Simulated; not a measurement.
**Mg: 6 runs along one coordinate**

System: Mg (P6₃/mmc, 2 atoms in the cell).
Method: Kohn-Sham DFT of a periodic cell, PBE, built-in PAW earlier set, no spin polarisation.

The 6 runs differ only in the geometry, by an even scaling of the cell at fixed fractional positions. The structure derives from an entry of the Crystallography Open Database.

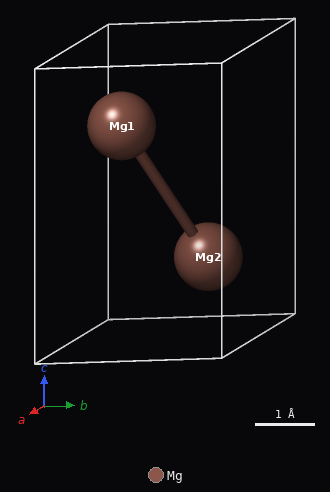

Figure 1. The structure of run 4 (ball-and-stick view of the cell of the calculation, seen slightly off an axis; atoms are numbered from 1 in the order of the input). An atom can appear more than once, as a periodic image.

### Input of run 4
```yaml
crystal:
  lattice:
    - [3.2093, 0.0, 0.0]
    - [-1.60465, 2.7793353284, 0.0]
    - [0.0, 0.0, 5.2103]
  atoms:
    - { symbol: Mg, position: [0.6666666667, 0.3333333333, 0.75] }
    - { symbol: Mg, position: [0.3333333333, 0.6666666667, 0.25] }
hamiltonian:
  xc: pbe
  pseudopotentials: { kind: paw, level: accurate }
kpoints:
  mp_grid: { grid: [10, 10, 5] }
scf:
  occupations: { method: fermi_dirac, width: 0.05 }
output:
  forces: true
  stress: true
  eigenvalues: true
```

Command:
```bash
dft run input.yaml --threads 2 --pin off --max-ram 5632MiB --backend cpu --events-out ev --progress --plain --runs-dir out
```

Run 5 differs from it as follows:
```diff
-    - [3.2093, 0.0, 0.0]
-    - [-1.60465, 2.7793353284, 0.0]
-    - [0.0, 0.0, 5.2103]
+    - [3.2515324747, 0.0, 0.0]
+    - [-1.6257662373, 2.8159097243, 0.0]
+    - [0.0, 0.0, 5.2788644417]
```

### Results, with one run withheld

| run | volume per atom (Å³) | free energy per atom, from the lowest run given (meV) | pressure (GPa) |
| --- | --- | --- | --- |
| 1 | 21.843 | 6.57 | 2.00 |
| 2 | 22.308 | 2.08 | 1.12 |
| 3 | 22.772 | 0.00 | 0.33 |
| 4 | 23.237 | 0.11 | −0.39 |
| 5 | 24.167 | ? | ? |
| 6 | 24.631 | 11.49 | −2.14 |

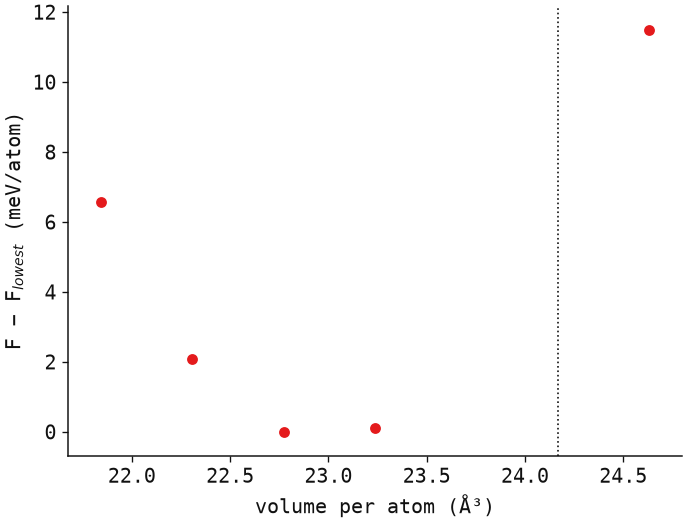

Figure 2. Free energy per atom of the runs given; the dotted line marks run 5.

Estimate the energy of run 5 from the others.

A cubic polynomial in V^(−2/3) (the Birch–Murnaghan form), fitted to the 5 runs given, misses them by under 0.01 meV per atom. With x = V^(−2/3) − 0.12391 Å⁻², it reads F = −0.1927 + 141.64 x + 3.7415e+05 x² + 78223 x³ (meV per atom). At run 5 it gives 6.04 meV per atom, and the run itself gives 6.03. The slope of the fit gives a pressure −dF/dV of −1.62 GPa there, and the run prints −1.61 GPa. The fit has its minimum at 22.979 Å³ per atom, where V d²F/dV² gives 35.5 GPa. Cell shape and fractional positions are held, so this is the stiffness under even scaling; the relaxed bulk modulus wasn't computed.

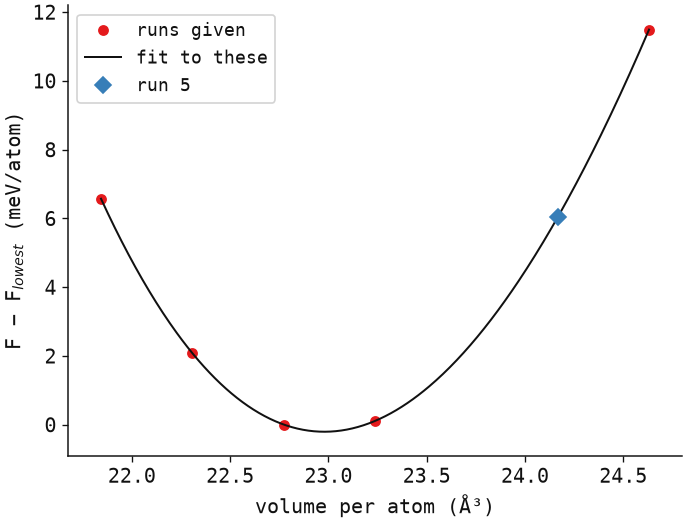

Figure 3. The fit and the withheld run.

### Output, shortened to warnings, some set-up lines, iterations and results (run 5)
```
Basis set: ecut = 760 eV, 2297 PW (Γ), exchange–correlation on 60×60×96 points (8 copies of the dense FFT grid, shifted against one another)
Symmetry: 24 space group operations
k-points: 42 of 500
Initial density: superposition of atomic densities (chi_scale 0.1, normalization cell)
[...]
SCF iter   1: F=—  HF=-3847.664369 eV  |F-HF|=—  |Δ(HF+E_count)|=         —  Δρ=1.29e-2  dr2=1.04e-1  ethr=3.10e-3  ⟨swp⟩=5.7  Hψ=3138  notcnv=0
SCF iter   2: F=—  HF=-3847.660987 eV  |F-HF|=—  |Δ(HF+E_count)|=   3.38e-3  Δρ=9.24e-3  dr2=5.40e-2  ethr=5.19e-4  ⟨swp⟩=2.0  Hψ=1059  notcnv=0
SCF iter   3: F=—  HF=-3847.652847 eV  |F-HF|=—  |Δ(HF+E_count)|=   8.14e-3  Δρ=1.99e-3  dr2=2.72e-3  ethr=2.70e-4  ⟨swp⟩=2.0  Hψ=743  notcnv=0
SCF iter   4: F=—  HF=-3847.651990 eV  |F-HF|=—  |Δ(HF+E_count)|=   8.57e-4  Δρ=2.05e-4  dr2=5.14e-6  ethr=1.36e-5  ⟨swp⟩=2.8  Hψ=954  notcnv=0
SCF iter   5: F=—  HF=-3847.651985 eV  |F-HF|=—  |Δ(HF+E_count)|=   5.14e-6  Δρ=1.73e-5  dr2=7.24e-8  ethr=5.00e-10  ⟨swp⟩=4.6  Hψ=2958  notcnv=0
SCF iter   6: F=-3847.651985 eV  HF=-3847.651985 eV  |F-HF|=1.42e-9  |Δ(HF+E_count)|=   1.65e-9  Δρ=2.45e-6  dr2=1.16e-9  ethr=3.62e-10  ⟨swp⟩=2.4  Hψ=2213  notcnv=0
SCF 1 converged in 6 iterations: F = -3847.651985 eV  dr2 = 1.16e-9
SCF converged after 6 iterations
Free energy (F): -3847.651985 eV
Harris-Foulkes:  -3847.651985 eV  (|F-HF|=1.42e-9)
Internal energy: -3847.639814 eV  (E = F + TS)
E sigma→0 (E₀):  -3847.645900 eV
Entropy (-TS):   -0.012170 eV (-6.085 meV/atom)
Fermi energy:    5.231834 eV
--- Per-component energies (eV) ---
  E_band       = -724.796546
  E_kinetic    = 375.259455
  E_local      = -3108.828591  (includes V_loc(G=0)·N_el)
  E_nonlocal   = -206.446348
  E_hartree    = 1192.614862
  E_xc         = -108.257517
  E_vxc        = -139.885438  (∫ρ·V_xc dr)
  E_paw        = -553.519114  (= ΣΔE_a)
  E_vpaw       = -30.126198  (= ΣTr[D̂ρ^β])
  E_aug_tail   = -0.000048  (compensation charges beyond the density's cutoff)
  E_ewald      = -1438.462513
  E_smearing   = -0.012170  (= −TS)
  E_closure    = -0.000000  (closes the sum)
  Σ components = -3847.651985   (vs F -3847.651985, Δ=0.00e0)
--- Forces (eV/Å), atoms counted from 1 ---
  atom   1  Mg    -0.00000000    -0.00000000     0.00000000
  atom   2  Mg     0.00000000     0.00000000     0.00000000
  max |Σ_I F_I| component: 9.25e-18 eV/Å
--- Stress (GPa, compression-positive) ---
       -2.023268       0.000000      -0.000000
        0.000000      -2.023268       0.000000
       -0.000000       0.000000      -0.794051
  P = ⅓ Tr σ = -1.6135 GPa (-16.135 kbar)
```

Timing: 6 timed runs behind this (PBE single point; inputs of 2 atoms) took 1.7 to 2.1 s of wall time each (median 1.9 s), on 2 threads of Arm Neoverse V1. The hosts were shared with other jobs. The program was a development build.
